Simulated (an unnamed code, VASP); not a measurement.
**CaSi2 in two plane-wave programs**

Wanted: the spread between two codes on one cell, functional and k mesh. The cell comes out of the VASP series on this material, whose earlier steps may have relaxed, scaled or displaced it; both programs get it as it stands.

Main program and level: unnamed code; plane waves, with VASP 6.6.1 beside it; relaxation of cell and atoms at PBEsol with D3(BJ).

### Step 1. Starting point

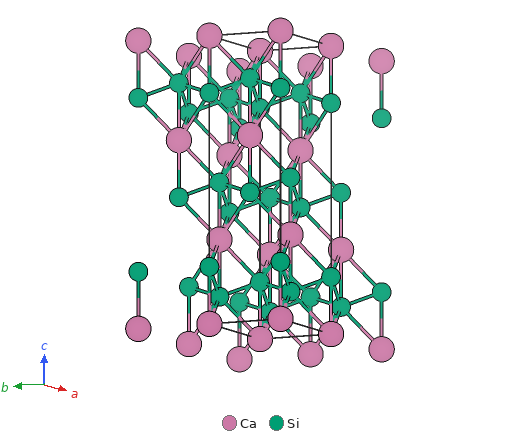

Start, viewed from a free direction; calcium pink, silicon teal. 2×2×1 cells are drawn. This picture shows the conventional cell, with its axes. Some periodic images of atoms are drawn too.

### Step 2. The unnamed code: relaxation of cell and atoms, PBEsol with D3(BJ)

The unnamed code runs on its default PAW (the set named soft_2) files.

The relaxed volume is the usual yardstick between codes: its relative difference is about their pressure difference at one cell divided by the bulk modulus.

input.yaml

```yaml
crystal:
  lattice:
    - [1.8837084776, 1.0875595966, 5.1633034849]
    - [-1.8837084776, 1.0875595966, 5.1633034849]
    - [0.0, -2.1751191933, 5.1633034849]
  atoms:
    - { symbol: Ca, position: [0.0, 0.0, 0.0] }
    - { symbol: Si, position: [0.1982047724, 0.1982047724, 0.1982047724] }
    - { symbol: Si, position: [0.8017952276, 0.8017952276, 0.8017952276] }
hamiltonian:
  xc: pbesol
  pseudopotentials: { kind: paw }
  dispersion: d3bj
kpoints:
  mp_grid: { grid: [12, 12, 12] }
scf:
  occupations: { method: methfessel_paxton, width: 0.15 }
relax:
  f_tol: 0.01
  max_steps: 60
  cell: { stress_tol: 0.05 }
output:
  forces: true
  stress: true
```

Run with:

```sh
> dft run input.yaml --threads 4 --pin off --max-ram 9216MiB --backend cpu --events-out ev --progress --plain --runs-dir out
```

Numbers of over 12 decimals in the logs are rounded to 6 here.

Output:

```text
basis.fft_grid_basis auto: the FFT boxes are laid along the combinations [[1, 0, -1], [0, 1, -1], [0, 0, 1]] of the cell's own vectors, 3.767, 3.767 and 5.603 Å long. The dense box has 27×27×40 points. Along the cell's own vectors, as sized, it would have 40×40×40, 2.19 times as many. Of the 12 symmetry operations that the crystal satisfies within crystal.symmetry.tolerance (time reversal apart; of a slab, those that [...]
Engine: dft, aarch64-unknown-linux-gnu
Pseudopotentials: kind: paw
Pseudopotential: Ca, paw, valence charge 10, recommended cutoff 420 eV (normal), Ca.paw
Pseudopotential: Si, paw, valence charge 4, recommended cutoff 420 eV (normal), Si.paw
Functional definition: PBEsol
  exchange = pbesol_x
  correlation = pbesol_c
Crystal: 3 atoms, lattice volume = 63.467 Å³
Basis set: ecut = 420 eV, 1241 PW (Γ), FFT grids on a1−a3, a2−a3, a3, exchange–correlation on 54×54×80 points (8 copies of the dense FFT grid, shifted against one another)
Bands: 13, of which v1, the nominal top of the filled ones, is band 9 counted from 1 (8 counted from 0)
Symmetry: 12 space group operations
Space group: R-3m (ITA 166), of the structure as read, at distance tolerance 4.0e-5 Å
k-points: 189 of 1728
Non-local potential: Ca, projectors of the file, l = 0: 3, l = 1: 2, l = 2: 2
Non-local potential: Si, projectors of the file, l = 0: 2, l = 1: 2, l = 2: 2
PAW form: soft (Blöchl's): semilocal exchange-correlation on the pseudo side does not see the compensation charge
PAW frozen core: Ca, regenerated for the run's functional, and the local potential with it (the file was generated under x = pbe(κ = 0.804, μ = 0.219515), c = pbe(β = 0.066725))
PAW frozen core: Si, regenerated for the run's functional, and the local potential with it (the file was generated under x = pbe(κ = 0.804, μ = 0.219515), c = pbe(β = 0.066725))
PAW one-centre angular grid: Ca, 110 points (default); XC on 64 Gauss nodes
PAW one-centre angular grid: Si, 110 points (default); XC on 64 Gauss nodes
Initial density: superposition of atomic densities (neutral atoms: chi_scale 0, normalization atom), corrected by the library's trained network
Initial wavefunctions: pseudopotential atomic-orbital guess
Functional: x = pbesol(κ = 0.804, μ = 0.123457), c = pbesol(β = 0.046)
SCF iter   1: F=—  HF=-3038.923689 eV  |F-HF|=—  |Δ(HF+E_count)|=         —  Δρ=2.34e-3  dr2=3.23e-3  ethr=1.77e-3  ⟨swp⟩=6.8  Hψ=17234  notcnv=0
preconditioner: auto → Kerker (q_TF=auto, 2.211 Å⁻¹)  [metal: Δε(μ)=0.005 eV  Ē_g=7.018 eV  σ=0.150 eV  W_gap=0.03  n_scr=14 (ndim 8)  ℏωp=14.7 eV  f_vac=0.000  D(μ)=0.90/eV (n_scr^D=2)]
SCF iter   2: F=—  HF=-3038.923583 eV  |F-HF|=—  |Δ(HF+E_count)|=   1.06e-4  S|Δr|=    0.00e0  Δρ=1.32e-3  dr2=9.48e-4  ethr=1.79e-5  ⟨swp⟩=2.5  Hψ=5150  notcnv=0
SCF iter   3: F=—  HF=-3038.923573 eV  |F-HF|=—  |Δ(HF+E_count)|=   1.04e-5  S|Δr|=    0.00e0  Δρ=3.04e-4  dr2=7.91e-5  ethr=5.27e-6  ⟨swp⟩=2.0  Hψ=4165  notcnv=0
SCF iter   4: F=—  HF=-3038.923573 eV  |F-HF|=—  |Δ(HF+E_count)|=   5.42e-7  S|Δr|=    0.00e0  Δρ=7.78e-5  dr2=9.31e-6  ethr=4.39e-7  ⟨swp⟩=2.4  Hψ=3898  notcnv=0
SCF iter   5: F=—  HF=-3038.923573 eV  |F-HF|=—  |Δ(HF+E_count)|=   5.05e-7  S|Δr|=    0.00e0  Δρ=1.79e-5  dr2=5.75e-7  ethr=5.17e-8  ⟨swp⟩=2.2  Hψ=3003  notcnv=0
SCF iter   6: F=-3038.923572 eV  HF=-3038.923573 eV  |F-HF|=2.56e-8  |Δ(HF+E_count)|=   8.22e-8  S|Δr|=    0.00e0  Δρ=4.37e-6  dr2=3.80e-8  ethr=5.56e-10  ⟨swp⟩=4.2  Hψ=8005  notcnv=0
SCF 1 converged in 6 iterations: F = -3038.923572 eV  dr2 = 3.80e-8
  greatest PAW one-centre occupation: 0.995 electrons in one spin orbital (limit 2), on the Ca atom at site 0 (counted from 0), in its partial waves of l = 0
relax step   1: F+E_penalty+E_count = -3038.92357248 eV  Δ(F+E_penalty+E_count) = +0.000e0 eV  max|allowed force component| = 4.604e-4 eV/Å  Δτ_max = 0.0000 Å  P = -0.132 GPa  Ω = 63.467 Å³  (6 SCF iters, dr2 threshold 1.00e-7 eV, accepted)
[...]
relax step   2: F+E_penalty+E_count = -3038.92367048 eV  Δ(F+E_penalty+E_count) = -9.801e-5 eV  max|allowed force component| = 2.884e-3 eV/Å  Δτ_max = 0.0010 Å  P = +0.034 GPa  Ω = 63.310 Å³  energy of the carried Pulay correction = +1.705e-5 eV  (4 SCF iters, dr2 threshold 1.61e-7 eV, accepted)
[...]
relax step   3: F+E_penalty+E_count = -3038.92367439 eV  Δ(F+E_penalty+E_count) = -3.910e-6 eV  max|allowed force component| = 2.225e-4 eV/Å  Δτ_max = 0.0004 Å  P = -0.003 GPa  Ω = 63.346 Å³  energy of the carried Pulay correction = +1.306e-5 eV  (4 SCF iters, dr2 threshold 1.18e-8 eV, accepted)
[...]
relax step   4: F+E_penalty+E_count = -3038.92366178 eV  Δ(F+E_penalty+E_count) = +1.262e-5 eV  max|allowed force component| = 2.259e-4 eV/Å  Δτ_max = 0.0000 Å  P = -0.003 GPa  Ω = 63.346 Å³  stress off target by 4.31e-3 GPa  SCF on the basis re-selected at this cell (its energy is not comparable with the rows above)  (5 SCF iters)
basis re-selected at this cell: Δ(F+E_penalty+E_count) = +1.262e-5 eV, ΔP = -0.000 GPa vs the last step (what re-selecting the basis moved, of the pressure what is left beyond the Pulay correction that the steps carried, after the strain that the cell walked since its last selection, with what the two solves' SCF thresholds leave and, on support functions, any second-order correction that the steps lacked; it is no m [...]
SCF converged after 5 iterations
Stability not checked: this state was not tested for a lower state beside it, because cold or Methfessel-Paxton smearing, or corrected tetrahedra, fill the levels in a way that the test cannot read (fill_not_monotonic; see scf.lower_state_search)
Free energy (F): -3038.923662 eV
Harris-Foulkes:  -3038.923662 eV  (|F-HF|=9.09e-13)
Internal energy: -3038.923422 eV  (E = F + TS)
E sigma→0 (E₀):  -3038.923602 eV
Entropy (-TS):   -0.000240 eV (-0.080 meV/atom)
Fermi energy:    7.802816 eV
--- Per-component energies (eV) ---
  E_band       = -116.542279
  E_kinetic    = 360.822698
  E_local      = -817.907658  (includes V_loc(G=0)·N_el)
  E_nonlocal   = 117.088025
  E_hartree    = 279.375497
  E_xc         = -246.395539
  E_vxc        = -265.570685  (∫ρ·V_xc dr)
  E_paw        = -1834.645899  (= ΣΔE_a)
  E_vpaw       = -69.725659  (= ΣTr[D̂ρ^β])
  E_aug_tail   = 0.000006  (compensation charges beyond the density's cutoff)
  E_ewald      = -896.469877
  E_disp       = -0.972591  (pairwise vdW)
  E_core_change = 0.181916  (= ΣΔE_core)
  E_smearing   = -0.000240  (= −TS)
  E_closure    = 0.000000  (closes the sum)
  Σ components = -3038.923662   (vs F -3038.923662, Δ=0.00e0)
--- Forces (eV/Å), atoms counted from 1 ---
  atom   1  Ca     0.00000000     0.00000000    -0.00000000
  atom   2  Si     0.00000000     0.00000000    -0.00022590
  atom   3  Si    -0.00000000    -0.00000000     0.00022590
  max |Σ_I F_I| component: 3.70e-17 eV/Å
--- Stress (GPa, compression-positive) ---
       -0.004312      -0.000000      -0.000000
       -0.000000      -0.004312      -0.000000
       -0.000000      -0.000000      -0.001212
  P = ⅓ Tr σ = -0.0033 GPa (-0.033 kbar)
--- Relaxed structure (3 steps of the walk, 3 accepted, 1 SCFs on fresh bases) ---
  F+E_penalty+E_count = -3038.92366178 eV   max|allowed force component| = 2.259e-4 eV/Å   (the final SCF, on the basis selected at the relaxed cell)
  cell:  # Å, volume = 63.3463 Å³
    - [1.883530, 1.087457, 5.154487]
    - [-1.883530, 1.087457, 5.154487]
    - [0, -2.174913, 5.154487]
  atoms:
    - { symbol: Ca, position: [0, 0, 0] }
    - { symbol: Si, position: [0.198244, 0.198244, 0.198244] }
    - { symbol: Si, position: [0.801756, 0.801756, 0.801756] }
```

The job ended after 7.5 s (4 threads of Arm Neoverse V1, shared host; peak memory 0.46 GiB; 28 s of CPU time).

### Step 3. VASP: relaxation of cell and atoms, PBEsol with D3(BJ)

The same cell, functional, mesh and smearing now go to VASP, with its own data sets and cutoff.

Lines of VASP's logs that name or quote its potential files are left out.

INCAR

```
SYSTEM = CaSi2
PREC = Accurate
ENCUT = 450
EDIFF = 1E-06
NELM = 100
ISMEAR = 1
SIGMA = 0.15
LREAL = .FALSE.
ALGO = Normal
GGA = PS
IVDW = 12
NBANDS = 15
LORBIT = 11
LWAVE = .FALSE.
LCHARG = .FALSE.
KPAR = 2
IBRION = 2
NSW = 50
ISIF = 3
EDIFFG = -0.01
```

POSCAR

```
CaSi2
1.0
    1.8837084776      1.0875595966      5.1633034849
   -1.8837084776      1.0875595966      5.1633034849
    0.0000000000     -2.1751191933      5.1633034849
Ca Si
1 2
Direct
    0.0000000000      0.0000000000      0.0000000000
    0.1982047724      0.1982047724      0.1982047724
    0.8017952276      0.8017952276      0.8017952276
```

KPOINTS

```
Automatic mesh
0
Gamma
12 12 12
0 0 0
```

Potentials, in the order of the species: Ca_sv and Si (PBE family, release 64).

Run with:

```sh
> mpirun -np 2 vasp_std
```

Output:

```text
[banner, memory and clock lines left out]
running    2 mpi-ranks, on    1 nodes
 distrk:  each k-point on    1 cores,    2 groups
 distr:  one band on    1 cores,    1 groups

 POSCAR found type information on POSCAR CaSi
 POSCAR found :  2 types and       3 ions
|                                                                             |
|               ----> ADVICE to this user running VASP <----                  |
|                                                                             |
|     You enforced a specific xc type in the INCAR file but a different       |
|     [... a line on the potential file left out ...]
|     I HOPE YOU KNOW WHAT YOU ARE DOING!                                     |
|                                                                             |

 LDA part: xc-table for (Slater+PW92), standard interpolation
 POSCAR, INCAR and KPOINTS ok, starting setup
 FFT: planning ... GRIDC
 FFT: planning ... GRID_SOFT
 FFT: planning ... GRID
 WAVECAR not read
 entering main loop
       N       E                     dE             d eps       ncg     rms          rms(c)
DAV:   1     0.859796723305E+02    0.85980E+02   -0.75096E+03  5670   0.966E+02
DAV:   2    -0.118746202225E+02   -0.97854E+02   -0.94905E+02  6909   0.234E+02
DAV:   3    -0.149951378723E+02   -0.31205E+01   -0.30981E+01  9563   0.381E+01
DAV:   4    -0.150980775028E+02   -0.10294E+00   -0.10289E+00  7532   0.577E+00
DAV:   5    -0.151002750788E+02   -0.21976E-02   -0.21974E-02  9057   0.763E-01    0.570E+00
DAV:   6    -0.149225349662E+02    0.17774E+00   -0.11658E-01  7413   0.196E+00    0.336E+00
DAV:   7    -0.148532664011E+02    0.69269E-01   -0.14067E-01  7344   0.242E+00    0.289E-01
DAV:   8    -0.148529600014E+02    0.30640E-03   -0.18201E-02  7751   0.677E-01    0.154E-01
DAV:   9    -0.148530812675E+02   -0.12127E-03   -0.89760E-04  7675   0.182E-01    0.843E-02
DAV:  10    -0.148531237321E+02   -0.42465E-04   -0.14585E-04  7938   0.641E-02    0.154E-02
DAV:  11    -0.148531206794E+02    0.30527E-05   -0.13030E-05  8108   0.285E-02    0.123E-02
DAV:  12    -0.148531210598E+02   -0.38038E-06   -0.76535E-07  4648   0.590E-03
   1 F= -.15823549E+02 E0= -.15823486E+02  d E =-.158235E+02
 curvature:   0.00 expect dE= 0.000E+00 dE for cont linesearch  0.000E+00
 trial: gam= 0.00000 g(F)=  0.166E-05 g(S)=  0.250E-04 ort = 0.000E+00 (trialstep = 0.100E+01)
 search vector abs. value=  0.266E-04
 reached required accuracy - stopping structural energy minimisation
```

Parts of OUTCAR (step 3):

```text
ion  position               nearest neighbor table
   1  0.000  0.000  0.000-   3 3.02   3 3.02   2 3.02   2 3.02   3 3.02   2 3.02   3 3.07   2 3.07

  LATTYP: Found a trigonal (rhomboedric) cell.
 ALAT       =     5.6027534643
 COS(alpha) =     0.7739240551

 Subroutine GETGRP returns: Found 12 space group operations
 (whereof 12 operations were pure point group operations)

The static configuration has the point symmetry D_3d.

 Found    189 irreducible k-points:

   k-points           NKPTS =    189   k-points in BZ     NKDIM =    189   number of bands    NBANDS=     15

   dimension x,y,z NGX =    40 NGY =   40 NGZ =   40
   dimension x,y,z NGXF=    80 NGYF=   80 NGZF=   80

   ENCUT  =  450.0 eV  33.07 Ry    5.75 a.u.   9.69  9.69  9.69*2*pi/ulx,y,z

   NELECT =      18.0000    total number of electrons

 k-points in reciprocal lattice and weights: Automatic mesh
   0.00000000  0.00000000  0.00000000       0.001
   0.08333333 -0.00000000  0.00000000       0.003
   0.16666667  0.00000000  0.00000000       0.003
   0.25000000 -0.00000000  0.00000000       0.003
   0.33333333 -0.00000000  0.00000000       0.003
   0.41666667 -0.00000000 -0.00000000       0.003
   0.50000000 -0.00000000  0.00000000       0.002
   0.08333333  0.08333333  0.00000000       0.003
   0.16666667  0.08333333  0.00000000       0.007
[...]
-0.41666667  0.50000000  0.41666667       0.003
   0.50000000  0.50000000  0.50000000       0.001

 average (electrostatic) potential at core
       1 -43.7352       2 -83.3379       3 -83.3379

 E-fermi :   5.5585

 k-point     1 :       0.0000    0.0000    0.0000
  band No.  band energies     occupation
    ...
      5      -5.8475      2.00000
      6       1.2979      2.00000
      7       3.0928      2.00000
      8       4.6767      2.00000
      9       4.6767      2.00000
     10       7.9344     -0.00000
     11       8.6093      0.00000
     12       8.6093      0.00000
     13       8.6483      0.00000
     14       8.6483      0.00000
    ...

 k-point     2 :       0.0833   -0.0000    0.0000
  band No.  band energies     occupation
    ...
      5      -5.7556      2.00000
      6       1.2827      2.00000
      7       3.2195      2.00000
      8       4.1039      2.00000
      9       4.5195      2.00000
     10       8.1438     -0.00000
     11       8.3635     -0.00000
     12       8.3958     -0.00000
     13       8.8105      0.00000
     14       9.2538      0.00000
    ...

 k-point     3 :       0.1667    0.0000    0.0000
  band No.  band energies     occupation
    ...
      5      -5.4837      2.00000
      6       1.1982      2.00000
      7       3.0576      2.00000
      8       3.5594      2.00000
      9       4.1556      2.00000
     10       7.5474     -0.00000
     11       7.9706     -0.00000
     12       8.4720     -0.00000
     13       9.4914      0.00000
     14       9.8529      0.00000
    ...

 Edisp (eV)   -0.97043

  Total       0.02039     0.02039    -0.02685     0.00000     0.00000     0.00000
  in kB       0.51473     0.51473    -0.67791     0.00000     0.00000     0.00000
  external pressure =        0.12 kB  Pullay stress =        0.00 kB

  energy-cutoff  :      450.00
  volume of cell :       63.47
      direct lattice vectors                 reciprocal lattice vectors
     1.883708478  1.087559597  5.163303485     0.265433853  0.153248307  0.064558152
    -1.883708478  1.087559597  5.163303485    -0.265433853  0.153248307  0.064558152
     0.000000000 -2.175119193  5.163303485     0.000000000 -0.306496613  0.064558152

 POSITION                                       TOTAL-FORCE (eV/Angst)
 -----------------------------------------------------------------------------------
      0.00000      0.00000      0.00000         0.000000     -0.000000     -0.000000
      0.00000     -0.00000      3.07017         0.000000      0.000000     -0.004143
      0.00000     -0.00000     12.41974         0.000000     -0.000000      0.004143
 -----------------------------------------------------------------------------------
    total drift:                               -0.000000     -0.000000      0.000000

  FREE ENERGIE OF THE ION-ELECTRON SYSTEM (eV)
  ---------------------------------------------------
  free  energy   TOTEN  =       -15.8235485720 eV

  energy  without entropy=      -15.8233602123  energy(sigma->0) =      -15.82348579

 reached required accuracy - stopping structural energy minimisation

 total charge
# of ion       s       p       d       tot
------------------------------------------
    1        2.046   5.854   0.303   8.204
    2        0.768   0.921   0.000   1.689
    3        0.768   0.921   0.000   1.689
--------------------------------------------------
tot          3.583   7.697   0.303  11.583

[... 3 further parts left out ...]
```

### Step 4. Comparison

Known differences besides the PAW data sets themselves: both relaxations stop at a tolerance, which leaves soft axes loose, and VASP keeps its plane-wave basis; the cutoff is 420 eV in the unnamed code and 450 eV in VASP; the unnamed code makes its cores anew for this functional, VASP keeps those of its PBE data sets; VASP leaves aspherical gradient terms in its spheres out (LASPH is not set), the unnamed code keeps them; the unnamed code adds a Pulay correction to the stress that steers its cell, VASP none. Total energies have different zeros and are not compared.

The two programs side by side:

```csv
quantity,unnamed code,VASP,difference
volume (Å³),63.35,63.47,-0.19 %
"edge a after relaxation, in the typed setting (Å)",5.595,5.603,-0.15 %
```

The walks stopped with 0.00 GPa left in the unnamed code and 0.01 GPa in VASP; each walk ends within a tolerance, so the volume difference is uncertain by about these residues over the bulk modulus, most in soft cells.

### Step 5. Outcome

| Property | Result |
| --- | --- |
| difference in volume (relaxation of cell and atoms, PBEsol with D3(BJ)) | -0.19 % |

**Reading.** The difference in volume is -0.19 % (relaxation of cell and atoms, PBEsol with D3(BJ)), within the 1.2 % picked in this series as the mark of a large difference, as far as the stopping tolerances let one tell. How closely two codes agree says nothing of how well the functional describes the real material.

[Lines on the potential files, build, host, timing and source positions are cut from VASP's logs without a mark.]

[Logs are printed without paths, hosts, clocks, repeated set-up lines and the standing remarks that a program may print on its own settings, such as how far it seeks lower states.]

[Hosts, paths, dates, database ids (printed as entryN), source tags and the programs' standing remarks are cut or masked in the printed files.]
